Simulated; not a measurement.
Cu12Si: geometry relaxation (part 1 of 2)

Cu12Si (slab, 13 atoms in the cell), computed with DFT PBE, scalar-relativistic, plane waves, PAW, no spin polarisation.

The structure derives from an entry of the Crystallography Open Database. The input holds or restrains some coordinates. Forces given for the steps count only the free coordinates.

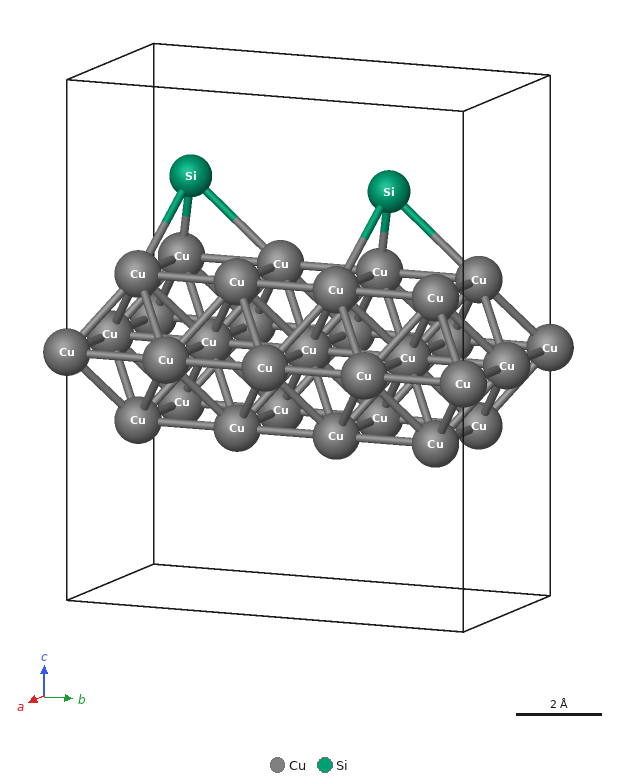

**Figure 1.** The structure as given in the input (ball-and-stick view of the 1 × 2 repeat of the cell, with the vacuum cut short, seen slightly off an axis). An atom can appear more than once, as a periodic image. Near neighbours in the periodic cell (some may lie outside the picture): Cu has 8 Cu at 2.53 to 2.57 Å; Cu has 12 Cu at 2.53 to 2.57 Å; Cu has 8 Cu at 2.53 to 2.57 Å and 1 Si at 2.12 to 2.98 Å; Si has 3 Cu at 2.12 to 2.98 Å.

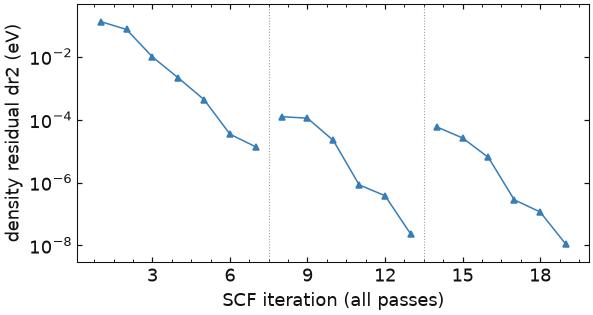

**Figure 2.** Convergence of the self-consistent field: density residual dr2 against the SCF iteration. The dotted lines part the SCF passes of the relaxation: geometry steps, rejected trials and re-solves on a re-selected basis. The passes take 7, 6 and 6 iterations.

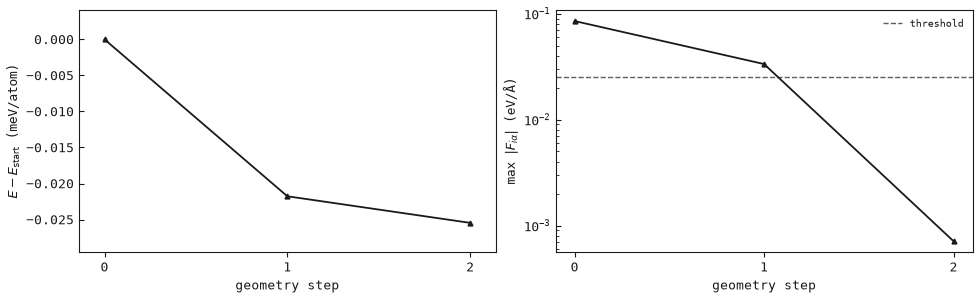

**Figure 3.** Progress of the restrained relaxation, step by step (the first geometry is step 0 here and step 1 in the log). The largest move is that of Si13, 0.008 Å. Cu stays in place. The cell stays as it was. Distances before and after: Cu9–Si13 2.124 → 2.117 Å, Cu10–Si13 2.984 → 2.979 Å. After 2 geometry steps the energy has fallen by next to nothing (0.0 meV per atom). Largest force component: 0.085 eV/Å at the start, 0.00071 eV/Å at the end. (Atoms are counted from 1 in the order of the input.)

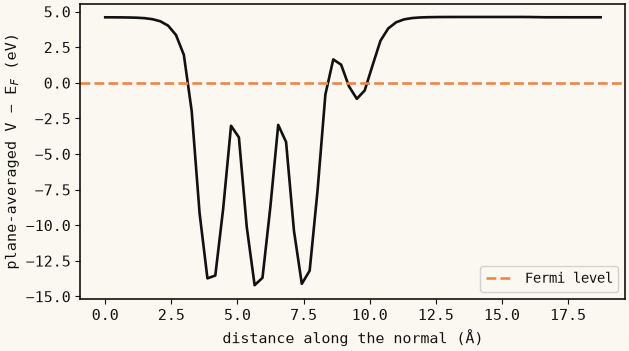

**Figure 4.** Plane average of the electrostatic potential energy of an electron across the cell, from the Fermi level. The vacuum level lies 4.62 eV above the Fermi level on the upper side and 4.60 eV on the lower.

The input and output of the run follow.

**Input file**
```yaml
crystal:
  lattice:
    - [5.1332392713, 0.0, 0.0]
    - [0.0, 5.1332392713, 0.0]
    - [0.0, 0.0, 19.0289058448]
  atoms:
    - { symbol: Cu, position: [0.25, 0.25, 0.210206516] }
    - { symbol: Cu, position: [0.25, 0.75, 0.210206516] }
    - { symbol: Cu, position: [0.75, 0.25, 0.210206516] }
    - { symbol: Cu, position: [0.75, 0.75, 0.210206516] }
    - { symbol: Cu, position: [0.0, 0.0, 0.302934327] }
    - { symbol: Cu, position: [0.0, 0.5, 0.302934327] }
    - { symbol: Cu, position: [0.5, 0.0, 0.302934327] }
    - { symbol: Cu, position: [0.5, 0.5, 0.302934327] }
    - { symbol: Cu, position: [0.25, 0.25, 0.3956562666] }
    - { symbol: Cu, position: [0.25, 0.75, 0.3956562666] }
    - { symbol: Cu, position: [0.75, 0.25, 0.3956562666] }
    - { symbol: Cu, position: [0.75, 0.75, 0.3956562666] }
    - { symbol: Si, position: [0.3333333333, 0.3333333333, 0.5026494585] }
basis:
  ecutwfc: 420
kpoints:
  mp_grid: { grid: [5, 5, 1] }
hamiltonian:
  xc: pbe
scf:
  occupations: { method: gaussian, width: 0.1 }
output:
  forces: true
  eigenvalues: true
relax:
  adjacent_minimum: "off"
  f_tol: 0.025
  max_steps: 16
  constraints:
    - { sites: [0, 1, 2, 3, 4, 5, 6, 7, 8, 9, 10, 11] }
    - { sites: [12], fix: xy }
efield:
  axis: 3
  dipole_correction: true
  ramp_width: 0.04
```

Command:
```bash
dft run input.yaml --threads 8 --pin off --max-ram 22528MiB --backend cpu --events-out ev --progress --plain --runs-dir out
```

**The program's output**
```
Engine: dft, x86_64-unknown-linux-gnu
Pseudopotentials: kind: paw
Pseudopotential: Cu, paw, valence charge 19, recommended cutoff 420 eV (normal), Cu.paw
Pseudopotential: Si, paw, valence charge 4, recommended cutoff 420 eV (normal), Si.paw
Functional definition: PBE
  parameter kappa = 0.804
  parameter beta = 0.06672455060314922
  exchange = pbe_x(kappa = kappa, mu = beta*pi^2/3)
  correlation = pbe_c(beta = beta)
Crystal: 13 atoms, lattice volume = 501.414 Å³
Basis set: ecut = 420 eV, 9775 PW (Γ), exchange–correlation on 72×72×256 points (8 copies of the dense FFT grid, shifted against one another)
Bands: 140, of which v1, the nominal top of the filled ones, is band 116 counted from 1 (115 counted from 0)
Symmetry: 2 space group operations
Space group: Cm (ITA 8), of the structure as read, at distance tolerance 7.9e-5 Å
k-points: 9 of 25 (time reversal used)
Non-local potential: Cu, projectors of the file, l = 0: 3, l = 1: 2, l = 2: 3, l = 3: 1
Non-local potential: Si, projectors of the file, l = 0: 2, l = 1: 2, l = 2: 2
PAW form: soft (Blöchl's): semilocal exchange-correlation on the pseudo side does not see the compensation charge
PAW one-centre angular grid: Cu, 590 points (default); XC on 64 Gauss nodes
PAW one-centre angular grid: Si, 110 points (default); XC on 64 Gauss nodes
Initial density: superposition of atomic densities (neutral atoms: chi_scale 0, normalization atom), corrected by the library's trained network
Initial wavefunctions: pseudopotential atomic-orbital guess
Functional: x = pbe(κ = 0.804, μ = 0.2195149727645171), c = pbe(β = 0.06672455060314922)
SCF iter   1: F=—  HF=-80131.566872 eV  |F-HF|=—  |Δ(HF+E_count)|=         —  Δρ=3.21e-3  dr2=1.30e-1  ethr=1.77e-3  p=-0.040 e·Å  D=-1.44e-2 V/Å  ΔV_dip=0.27 eV  dr2_dipole=3.97e-2  V_vac-E_F(+/−)=4.72/4.44 eV  ⟨swp⟩=9.2  Hψ=5661  notcnv=0  defer=67
efield: sawtooth ramp at fractional position 0.8364 (placed from the atoms, in the widest stretch of the axis that holds none; the zero of the levels goes with the place), width 0.0400; the density the first Hamiltonian is built on has a dipole p = -0.040 e·Å; the dipole correction subtracts the counter field D = -1.44e-2 V/Å, which shifts the + side's vacuum level by +0.27 eV against the − side's; the planar-averaged density in the ramp window peaks in size at 6.4e-5 e/Å³
preconditioner: auto → LDOS  [metal: Δε(μ)=0.077 eV  Ē_g=7.399 eV  σ=0.100 eV  W_gap=0.40  n_scr=110 (ndim 8)  ℏωp=19.3 eV  f_vac=0.604  D(μ)=6.11/eV (n_scr^D=28)  β→1.0]
SCF iter   2: F=—  HF=-80131.586380 eV  |F-HF|=—  |Δ(HF+E_count)|=   1.95e-2  Δρ=3.58e-3  dr2=7.33e-2  ethr=5.60e-5  p=0.011 e·Å  D=4.04e-3 V/Å  ΔV_dip=-0.08 eV  dr2_dipole=1.62e-2  V_vac-E_F(+/−)=4.59/4.67 eV  ⟨swp⟩=2.1  Hψ=2122  notcnv=0  defer=149
SCF iter   3: F=—  HF=-80131.577586 eV  |F-HF|=—  |Δ(HF+E_count)|=   8.79e-3  Δρ=1.81e-3  dr2=9.84e-3  ethr=3.16e-5  p=-0.004 e·Å  D=-1.47e-3 V/Å  ΔV_dip=0.03 eV  dr2_dipole=3.59e-5  V_vac-E_F(+/−)=4.63/4.60 eV  ⟨swp⟩=2.0  Hψ=1732  notcnv=0  defer=149
SCF iter   4: F=—  HF=-80131.575835 eV  |F-HF|=—  |Δ(HF+E_count)|=   1.75e-3  Δρ=6.84e-4  dr2=2.12e-3  ethr=4.24e-6  p=-0.005 e·Å  D=-1.97e-3 V/Å  ΔV_dip=0.04 eV  dr2_dipole=1.28e-4  V_vac-E_F(+/−)=4.62/4.58 eV  ⟨swp⟩=3.3  Hψ=2173  notcnv=0  defer=149
SCF iter   5: F=—  HF=-80131.575771 eV  |F-HF|=—  |Δ(HF+E_count)|=   6.37e-5  Δρ=3.68e-4  dr2=4.31e-4  ethr=9.13e-7  p=-0.003 e·Å  D=-9.25e-4 V/Å  ΔV_dip=0.02 eV  dr2_dipole=1.06e-6  V_vac-E_F(+/−)=4.61/4.59 eV  ⟨swp⟩=2.3  Hψ=1700  notcnv=0  defer=149
SCF iter   6: F=—  HF=-80131.575736 eV  |F-HF|=—  |Δ(HF+E_count)|=   3.51e-5  Δρ=8.13e-5  dr2=3.44e-5  ethr=1.86e-7  p=-0.002 e·Å  D=-8.70e-4 V/Å  ΔV_dip=0.02 eV  dr2_dipole=4.78e-10  V_vac-E_F(+/−)=4.61/4.59 eV  ⟨swp⟩=2.0  Hψ=1715  notcnv=0  defer=143
SCF iter   7: F=-80131.575761 eV  HF=-80131.575758 eV  |F-HF|=2.59e-6  |Δ(HF+E_count)|=   2.24e-5  Δρ=5.28e-5  dr2=1.36e-5  ethr=6.73e-9  p=-0.002 e·Å  D=-8.92e-4 V/Å  ΔV_dip=0.02 eV  dr2_dipole=3.85e-7  V_vac-E_F(+/−)=4.61/4.59 eV  ⟨swp⟩=19.0  Hψ=7217  notcnv=0
SCF 1 converged in 7 iterations: F = -80131.575761 eV  dr2 = 1.36e-5
  greatest PAW one-centre occupation: 1.000 electrons in one spin orbital (limit 2), on the Cu atom at site 11 (counted from 0), in its partial waves of l = 0
relax step   1: F+E_penalty+E_count = -80131.57576082 eV  Δ(F+E_penalty+E_count) = +0.000e0 eV  max|allowed force component| = 8.520e-2 eV/Å  Δτ_max = 0.0000 Å  (7 SCF iters, dr2 threshold 1.56e-5 eV, accepted)
Initial density: handed on by an earlier stage of this run
Initial wavefunctions: those handed on with the density
iter 1 solved again at ethr=5.22e-8 eV; its pass at ethr=3.10e-3 eV (dr2=1.21e-4 eV) is discarded
SCF iter   1: F=—  HF=-80131.576131 eV  |F-HF|=—  |Δ(HF+E_count)|=         —  Δρ=1.11e-4  dr2=1.24e-4  ethr=5.22e-8  p=-0.002 e·Å  D=-8.92e-4 V/Å  ΔV_dip=0.02 eV  dr2_dipole=3.13e-5  V_vac-E_F(+/−)=4.61/4.60 eV  ⟨swp⟩=2.0  Hψ=3582  notcnv=0
efield: sawtooth ramp at fractional position 0.8364 (handed on by an earlier solve), width 0.0400; the density the first Hamiltonian is built on has a dipole p = -0.002 e·Å; the dipole correction subtracts the counter field D = -8.92e-4 V/Å, which shifts the + side's vacuum level by +0.02 eV against the − side's; the planar-averaged density in the ramp window peaks in size at 2.5e-5 e/Å³
preconditioner: auto → LDOS  [metal: Δε(μ)=0.061 eV  Ē_g=7.407 eV  σ=0.100 eV  W_gap=0.33  n_scr=110 (ndim 8)  ℏωp=19.3 eV  f_vac=0.604  D(μ)=6.70/eV (n_scr^D=28)  β→1.0]
SCF iter   2: F=—  HF=-80131.576153 eV  |F-HF|=—  |Δ(HF+E_count)|=   2.19e-5  Δρ=1.68e-4  dr2=1.11e-4  ethr=5.22e-8  p=-0.003 e·Å  D=-1.17e-3 V/Å  ΔV_dip=0.02 eV  dr2_dipole=1.26e-5  V_vac-E_F(+/−)=4.62/4.59 eV  ⟨swp⟩=2.0  Hψ=2156  notcnv=0
SCF iter   3: F=—  HF=-80131.576153 eV  |F-HF|=—  |Δ(HF+E_count)|=   3.94e-8  Δρ=8.58e-5  dr2=2.17e-5  ethr=4.79e-8  p=-0.003 e·Å  D=-1.02e-3 V/Å  ΔV_dip=0.02 eV  dr2_dipole=9.69e-10  V_vac-E_F(+/−)=4.62/4.60 eV  ⟨swp⟩=2.0  Hψ=2156  notcnv=0
SCF iter   4: F=—  HF=-80131.576043 eV  |F-HF|=—  |Δ(HF+E_count)|=   1.10e-4  Δρ=1.48e-5  dr2=8.43e-7  ethr=9.37e-9  p=-0.003 e·Å  D=-1.04e-3 V/Å  ΔV_dip=0.02 eV  dr2_dipole=1.41e-9  V_vac-E_F(+/−)=4.62/4.60 eV  ⟨swp⟩=2.0  Hψ=1673  notcnv=0
SCF iter   5: F=—  HF=-80131.576043 eV  |F-HF|=—  |Δ(HF+E_count)|=   6.71e-7  Δρ=1.14e-5  dr2=3.81e-7  ethr=3.63e-10  p=-0.003 e·Å  D=-1.04e-3 V/Å  ΔV_dip=0.02 eV  dr2_dipole=7.91e-10  V_vac-E_F(+/−)=4.62/4.60 eV  ⟨swp⟩=3.0  Hψ=2318  notcnv=0
SCF iter   6: F=-80131.576044 eV  HF=-80131.576044 eV  |F-HF|=6.92e-8  |Δ(HF+E_count)|=   2.12e-7  Δρ=1.83e-6  dr2=2.26e-8  ethr=4.31e-11  p=-0.003 e·Å  D=-1.04e-3 V/Å  ΔV_dip=0.02 eV  dr2_dipole=5.49e-11  V_vac-E_F(+/−)=4.62/4.60 eV  ⟨swp⟩=9.6  Hψ=5873  notcnv=0
SCF 2 converged in 6 iterations: F = -80131.576044 eV  dr2 = 2.26e-8
relax step   2: F+E_penalty+E_count = -80131.57604360 eV  Δ(F+E_penalty+E_count) = -2.828e-4 eV  max|allowed force component| = 3.344e-2 eV/Å  Δτ_max = 0.0046 Å  (6 SCF iters, accepted)
SCF iter   1: F=—  HF=-80131.576232 eV  |F-HF|=—  |Δ(HF+E_count)|=         —  Δρ=6.23e-5  dr2=5.87e-5  ethr=2.22e-7  p=-0.003 e·Å  D=-1.04e-3 V/Å  ΔV_dip=0.02 eV  dr2_dipole=1.63e-5  V_vac-E_F(+/−)=4.62/4.60 eV  ⟨swp⟩=2.0  Hψ=2462  notcnv=0
efield: sawtooth ramp at fractional position 0.8364 (handed on by an earlier solve), width 0.0400; the density the first Hamiltonian is built on has a dipole p = -0.003 e·Å; the dipole correction subtracts the counter field D = -1.04e-3 V/Å, which shifts the + side's vacuum level by +0.02 eV against the − side's; the planar-averaged density in the ramp window peaks in size at 2.6e-5 e/Å³
preconditioner: auto → LDOS  [metal: Δε(μ)=0.062 eV  Ē_g=7.408 eV  σ=0.100 eV  W_gap=0.33  n_scr=110 (ndim 8)  ℏωp=19.3 eV  f_vac=0.604  D(μ)=6.70/eV (n_scr^D=28)  β→1.0]
SCF iter   2: F=—  HF=-80131.576093 eV  |F-HF|=—  |Δ(HF+E_count)|=   1.38e-4  Δρ=7.07e-5  dr2=2.61e-5  ethr=2.53e-8  p=-0.003 e·Å  D=-1.18e-3 V/Å  ΔV_dip=0.02 eV  dr2_dipole=4.41e-6  V_vac-E_F(+/−)=4.62/4.60 eV  ⟨swp⟩=2.0  Hψ=2493  notcnv=0
SCF iter   3: F=—  HF=-80131.576093 eV  |F-HF|=—  |Δ(HF+E_count)|=   5.31e-7  Δρ=4.44e-5  dr2=6.26e-6  ethr=1.12e-8  p=-0.003 e·Å  D=-1.11e-3 V/Å  ΔV_dip=0.02 eV  dr2_dipole=7.87e-8  V_vac-E_F(+/−)=4.62/4.60 eV  ⟨swp⟩=2.0  Hψ=2157  notcnv=0
SCF iter   4: F=—  HF=-80131.576092 eV  |F-HF|=—  |Δ(HF+E_count)|=   1.03e-6  Δρ=4.57e-6  dr2=2.82e-7  ethr=2.70e-9  p=-0.003 e·Å  D=-1.11e-3 V/Å  ΔV_dip=0.02 eV  dr2_dipole=6.05e-8  V_vac-E_F(+/−)=4.62/4.60 eV  ⟨swp⟩=2.3  Hψ=2144  notcnv=0
SCF iter   5: F=—  HF=-80131.576092 eV  |F-HF|=—  |Δ(HF+E_count)|=   1.07e-7  Δρ=5.21e-6  dr2=1.16e-7  ethr=4.31e-11  p=-0.003 e·Å  D=-1.11e-3 V/Å  ΔV_dip=0.02 eV  dr2_dipole=9.18e-9  V_vac-E_F(+/−)=4.62/4.60 eV  ⟨swp⟩=10.0  Hψ=5657  notcnv=0
SCF iter   6: F=-80131.576092 eV  HF=-80131.576092 eV  |F-HF|=1.39e-8  |Δ(HF+E_count)|=   1.56e-8  Δρ=1.25e-6  dr2=1.08e-8  ethr=4.31e-11  p=-0.003 e·Å  D=-1.11e-3 V/Å  ΔV_dip=0.02 eV  dr2_dipole=1.20e-9  V_vac-E_F(+/−)=4.62/4.60 eV  ⟨swp⟩=6.3  Hψ=4420  notcnv=0
SCF 3 converged in 6 iterations: F = -80131.576092 eV  dr2 = 1.08e-8
relax step   3: F+E_penalty+E_count = -80131.57609194 eV  Δ(F+E_penalty+E_count) = -4.834e-5 eV  max|allowed force component| = 7.115e-4 eV/Å  Δτ_max = 0.0029 Å  (6 SCF iters, accepted)
SCF converged after 6 iterations
Free energy (F): -80131.576092 eV
Harris-Foulkes:  -80131.576092 eV  (|F-HF|=1.39e-8)
Internal energy: -80131.542689 eV  (E = F + TS)
E sigma→0 (E₀):  -80131.559390 eV
Entropy (-TS):   -0.033403 eV (-2.569 meV/atom)
Fermi energy:    1.937646 eV
Dipole field:    D = -0.001142 V/Å  (p = -0.003166 e·Å, saw-weighted, corrected)
Work function:   Φ+ = 4.6186 eV   Φ− = 4.5967 eV
Levels:          The Fermi level and band energies are counted from a zero that moves with the ramp; work functions are not
--- Per-component energies (eV) ---
  E_band       = -7658.235593
  E_kinetic    = 3628.596761
  E_local      = -354943.052295  (includes V_loc(G=0)·N_el)
  E_nonlocal   = 4725.242816
  E_hartree    = 172904.029249
  E_xc         = -1117.092742
  E_vxc        = -1415.786071  (∫ρ·V_xc dr)
  E_paw        = -20486.390845  (= ΣΔE_a)
  E_vpaw       = -5461.068858  (= ΣTr[D̂ρ^β])
  E_aug_tail   = 0.003355  (compensation charges beyond the density's cutoff)
  E_efield     = 0.000002  (sawtooth field / dipole correction)
  E_vefield    = -0.252474  (∫n·V_field dr)
  E_ewald      = 115157.121011
  E_smearing   = -0.033403  (= −TS)
  E_closure    = 0.000000  (closes the sum)
  Σ components = -80131.576092   (vs F -80131.576092, Δ=0.00e0)
```

Time and hardware: the PBE relaxation behind this (13 atoms in its input) took 13 s of wall time on 8 threads of Intel Xeon Gold 6455B (Sapphire Rapids), with a peak memory of 2.8 GiB. The host was shared with other jobs. The program was a development build.
